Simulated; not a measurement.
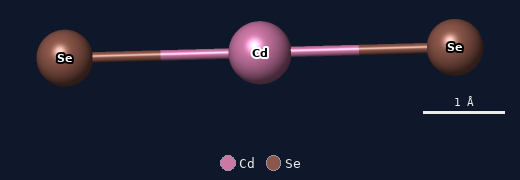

The structure (ball-and-stick view, seen at a tilt). Sticks mark near contacts.

Single-point calculation of CdSe$_{2}$ (charge −1)

System: CdSe$_{2}$, charge −1, multiplicity 2.
Method: UKS PBE0-D4/def2-SVPD.

The geometry comes from this level: PBE0-D4/def2-TZVPD.

Input file:
```yaml
crystal:
  periodic: [false, false, false]
  atoms:
    - {symbol: Cd, position_ang: [0.000003, -0.000002, 0.000002]}
    - {symbol: Se, position_ang: [-1.620964, 1.328802, 1.198888]}
    - {symbol: Se, position_ang: [1.620970, -1.328800, -1.198889]}
basis:
  gaussian: {orbitals: def2-SVPD, initial_orbitals: start.molden}
total_charge: -1
magnetization: {spin_polarized: true, initial_magnetization: 1}
hamiltonian: {xc: pbe0, dispersion: d4}
scf: {omitted_lower_state_checks: [starts]}
output: {orbitals: {seedname: orbitals}}
```

Machine: 4 threads of Arm Neoverse V1, 23 GiB of memory available, shared host.

Run as:
```bash
dft run in.yaml --threads 4 --pin off --events-out ev --progress --plain --max-ram 3916MiB
```

The program's output:
```
Functional definition: PBE0
  name "PBE0"
  cite "Adamo & Barone, J. Chem. Phys. 110, 6158 (1999) doi:10.1063/1.478522"
  cite "Perdew, Burke & Ernzerhof, Phys. Rev. Lett. 77, 3865 (1996) doi:10.1103/PhysRevLett.77.3865"
  parent pbe
  parameter a = 0.25
  parameter kappa = 0.804
  parameter beta = 0.06672455060314922
  exchange = (1 - a)*pbe_x(kappa = kappa, mu = beta*pi^2/3) + a*exact_x
  correlation = pbe_c(beta = beta)
these checks for a lower state are left out or cut short: starts
1116 factors; integrals over basis functions are off by at most 4.1e-4 eV
mean field evaluation 1: about -135235.1952 eV, gradient 7.0e0 eV
mean field evaluation 2: about -135235.2264 eV, gradient 5.8e-2 eV
mean field evaluation 4: about -135235.3036 eV, gradient 4.7e-4 eV
mean field evaluation 8: about -135235.3037 eV, gradient 2.3e-5 eV
mean field -135235.30365010 eV, -4969.8057433600 hartree, gradient 2.3e-5 eV, S^2 0.766606; 0 other end points of the search recorded, 0 dependent functions left out
reference -135235.30367721 eV, -4969.8057443563 hartree; 45, 44 occupied and 71, 72 virtual orbitals, 1116 factors
Total energy: -135235.38760235 eV, -4969.8088285483 hartree
Checks for a lower state left out: starts
```

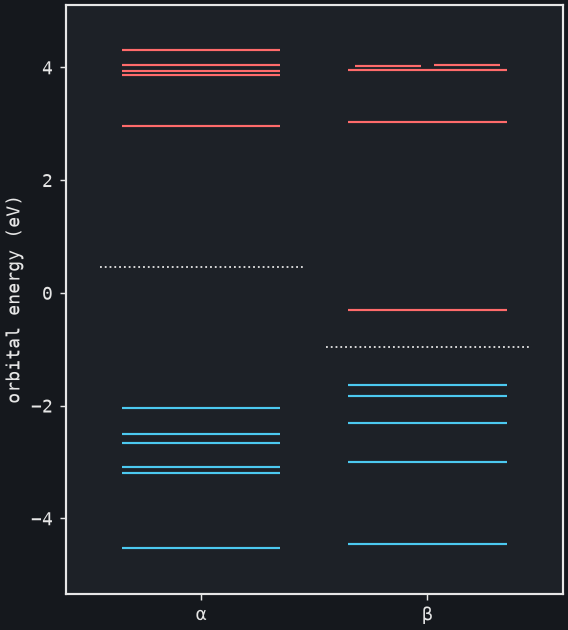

Orbital energies near the frontier for α and β spins; the dotted line parts filled from empty levels, and levels within 0.02 eV of each other stand side by side. α: highest filled −2.04 eV, lowest empty 2.97 eV, 5.01 eV apart; β: highest filled −1.63 eV, lowest empty −0.30 eV, 1.33 eV apart.

Summary:

| quantity | value |
| --- | --- |
| outcome | converged |
| total energy | −135235.3876 eV |
| mean-field energy | −135235.3037 eV |
| dispersion energy | −0.0839 eV |
| ⟨S²⟩ | 0.767 |
| SCF solution under orbital rotations | stable |
| HOMO (either spin) | −1.63 eV |
| LUMO (either spin) | −0.30 eV |
| wall time | 4 s (CPU time 15 s) |
| peak memory | 0.39 GiB |
